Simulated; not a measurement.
# C: 6 runs along one coordinate

System: C (P1, 4 atoms in the cell).
Method: DFT LDA+D3(BJ), scalar-relativistic, plane waves, PAW, PAW set soft_1, no spin polarisation.

The 6 runs differ only in the geometry, by a shift of atoms along one path in a fixed cell. The shift s is measured from run 4: C3 moves along the Cartesian direction (0.00, 0.00, −1.00), and C1, C2 and C4 with it in fixed proportion. The structure derives from an entry of the Crystallography Open Database.

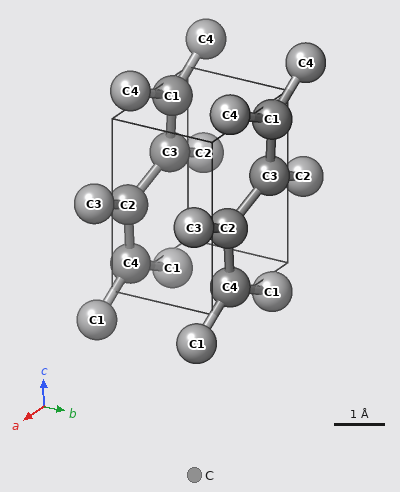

Figure 1. The structure of run 4 (ball-and-stick view of the cell of the calculation, seen at an oblique angle; neighbours outside the cell are drawn fainter; atoms are numbered from 1 in the order of the input).

## Input of run 4
```yaml
crystal:
  lattice:
    - [-1.2230445315, 2.1162144647, 0.0]
    - [-1.2230445315, 0.0, -3.1153734075]
    - [-3.6691335946, -2.1162144647, 0.0]
  atoms:
    - { symbol: C, position: [0.2431747011, 0.0284391616, 0.9095758989] }
    - { symbol: C, position: [0.7570587827, -0.0284391616, 0.4236796065] }
    - { symbol: C, position: [0.24822906, 0.0066123489, 0.5817532447] }
    - { symbol: C, position: [0.7515374562, -0.0066123489, 0.0849912499] }
basis:
  ecutwfc: 520.0
kpoints:
  mp_grid: { grid: [18, 14, 12] }
hamiltonian:
  xc: lda
  pseudopotentials: { kind: paw, paw: { folder: soft_1 } }
  dispersion: d3bj
scf:
  occupations: { method: gaussian, width: 0.15 }
output:
  forces: true
  stress: true
  eigenvalues: true
```

Command:
```bash
dft run input.yaml --threads 4 --pin off --max-ram 8192MiB --backend cpu --events-out ev --progress --plain --runs-dir out
```

Run 5 differs from it as follows:
```diff
-    - { symbol: C, position: [0.2431747011, 0.0284391616, 0.9095758989] }
-    - { symbol: C, position: [0.7570587827, -0.0284391616, 0.4236796065] }
-    - { symbol: C, position: [0.24822906, 0.0066123489, 0.5817532447] }
-    - { symbol: C, position: [0.7515374562, -0.0066123489, 0.0849912499] }
+    - { symbol: C, position: [0.2444966617, 0.0229824584, 0.9109341117] }
+    - { symbol: C, position: [0.7557368221, -0.0229824584, 0.4223213937] }
+    - { symbol: C, position: [0.2469070993, 0.012069052, 0.5803950319] }
+    - { symbol: C, position: [0.7528594169, -0.012069052, 0.0863494627] }
```

## Results, with one run withheld

| run | shift s of C3 (Å) | free energy per atom, from the lowest run given (meV) | pressure (GPa) | force along the path (eV/Å) |
| --- | --- | --- | --- | --- |
| 1 | −0.0510 | 36.75 | −2.55 | 3.511 |
| 2 | −0.0340 | 23.39 | −2.04 | 2.779 |
| 3 | −0.0170 | 13.10 | −1.64 | 2.067 |
| 4 | 0.0000 | 5.80 | −1.35 | 1.369 |
| 5 | 0.0170 | ? | ? | ? |
| 6 | 0.0340 | 0.00 | −1.11 | 0.000 |

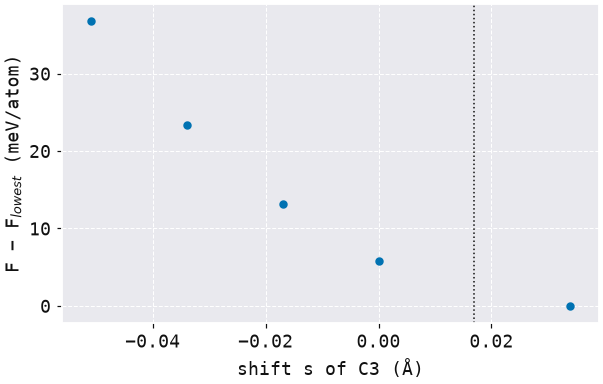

Figure 2. Free energy per atom of the runs given; the dotted line marks run 5.

Estimate the energy of run 5 from the others.

A cubic polynomial in the coordinate, fitted to the 5 runs given, misses them by under 0.01 meV per atom. With x = s + 0.0136, it reads F = 11.399 − 481.57 x + 5176.4 x² − 1897.8 x³ (meV per atom). At run 5 it gives 1.46 meV per atom, and the run itself gives 1.45. The slope of the fit gives a force −dF/ds of 0.680 eV/Å along the path (summed over the atoms that move), and the printed forces give 0.682 eV/Å. The fit has no minimum inside this range.

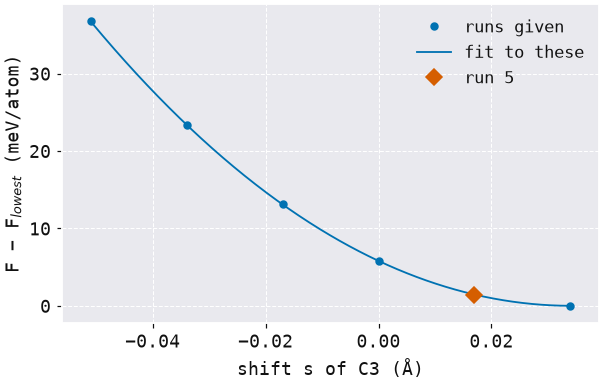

Figure 3. The fit and the withheld run.

## Output, shortened to warnings, some set-up lines, iterations and results (run 5)
```
Warning: [file] the record states the generating functional pbe (its physics header spells it `PBE`), which answers neither for hamiltonian.xc's functional nor for the lda family's — results may be inconsistent (PPs are generated against a specific XC)
Warning: the engine holds no damping parameters fitted to this dispersion correction and functional, so the run takes those fitted to pbe (hamiltonian.dispersion, under Limitations)
Basis set: ecut = 520 eV, 847 PW (Γ)
Symmetry: 1 space group operations
k-points: 1516 of 3024 (time reversal used)
Initial density: superposition of atomic densities (chi_scale 0.1, normalization cell)
[...]
SCF iter   1: F=—  HF=-974.917351 eV  |F-HF|=—  |Δ(HF+E_count)|=         —  Δρ=1.39e-1  dr2=5.26e0  ethr=3.10e-3  ⟨swp⟩=5.4  Hψ=101266  notcnv=0
SCF iter   2: F=—  HF=-973.487255 eV  |F-HF|=—  |Δ(HF+E_count)|=    1.43e0  Δρ=8.05e-2  dr2=2.08e0  ethr=3.10e-3  ⟨swp⟩=2.2  Hψ=46835  notcnv=0
SCF iter   3: F=—  HF=-972.493566 eV  |F-HF|=—  |Δ(HF+E_count)|=   9.94e-1  Δρ=7.36e-3  dr2=7.13e-3  ethr=3.10e-3  ⟨swp⟩=3.3  Hψ=50907  notcnv=0
SCF iter   4: F=—  HF=-972.495088 eV  |F-HF|=—  |Δ(HF+E_count)|=   1.52e-3  Δρ=6.38e-4  dr2=8.03e-5  ethr=4.46e-5  ⟨swp⟩=2.0  Hψ=37214  notcnv=0
SCF iter   5: F=—  HF=-972.495109 eV  |F-HF|=—  |Δ(HF+E_count)|=   2.05e-5  Δρ=6.03e-5  dr2=1.07e-6  ethr=5.02e-7  ⟨swp⟩=2.4  Hψ=27277  notcnv=0
SCF iter   6: F=-972.495109 eV  HF=-972.495109 eV  |F-HF|=1.66e-8  |Δ(HF+E_count)|=   2.65e-7  Δρ=1.08e-5  dr2=2.82e-8  ethr=6.25e-10  ⟨swp⟩=7.7  Hψ=114479  notcnv=0
SCF 1 converged in 6 iterations: F = -972.495109 eV  dr2 = 2.82e-8
SCF converged after 6 iterations
Free energy (F): -972.495109 eV
Harris-Foulkes:  -972.495109 eV  (|F-HF|=1.66e-8)
Internal energy: -972.494287 eV  (E = F + TS)
E sigma→0 (E₀):  -972.494698 eV
Entropy (-TS):   -0.000821 eV (-0.205 meV/atom)
Fermi energy:    7.847004 eV
--- Per-component energies (eV) ---
  E_band       = -21.066229
  E_kinetic    = 356.201741
  E_local      = -517.363301  (includes V_loc(G=0)·N_el)
  E_nonlocal   = 98.500106
  E_hartree    = 153.720763
  E_xc         = -186.629023
  E_vxc        = -230.821787  (∫ρ·V_xc dr)
  E_paw        = -370.800950  (= ΣΔE_a)
  E_vpaw       = -35.023706  (= ΣTr[D̂ρ^β])
  E_aug_tail   = -0.000006  (compensation charges beyond the density's cutoff)
  E_ewald      = -505.692363
  E_disp       = -0.682585  (pairwise vdW)
  E_core_change = 0.251330  (= ΣΔE_core)
  E_smearing   = -0.000821  (= −TS)
  E_closure    = 0.000000  (closes the sum)
  Σ components = -972.495109   (vs F -972.495109, Δ=0.00e0)
--- Forces (eV/Å), atoms counted from 1 ---
  atom   1  C     -0.11932195    -0.09407646     1.17071126
  atom   2  C     -0.13041121    -0.09074520    -1.16639669
  atom   3  C      0.12755909     0.09210802     0.82545825
  atom   4  C      0.12217786     0.09271884    -0.82976802
  max |Σ_I F_I| component: 5.20e-6 eV/Å
--- Stress (GPa, compression-positive) ---
       -1.032154       0.037936      -0.104792
        0.037936      -1.480407      -0.029390
       -0.104792      -0.029390      -0.990847
  P = ⅓ Tr σ = -1.1678 GPa (-11.678 kbar)
```

Notes on the run: the PAW datasets were made with another functional; the dispersion correction has no parameters fitted for this combination and takes those fitted for PBE.

Timing: 6 timed runs behind this (LDA+D3(BJ) single point; inputs of 4 atoms) needed 10 to 21 s of wall time each (median 18 s), on 4 threads of Arm Neoverse V2. The hosts were shared with other jobs. The program was a development build.
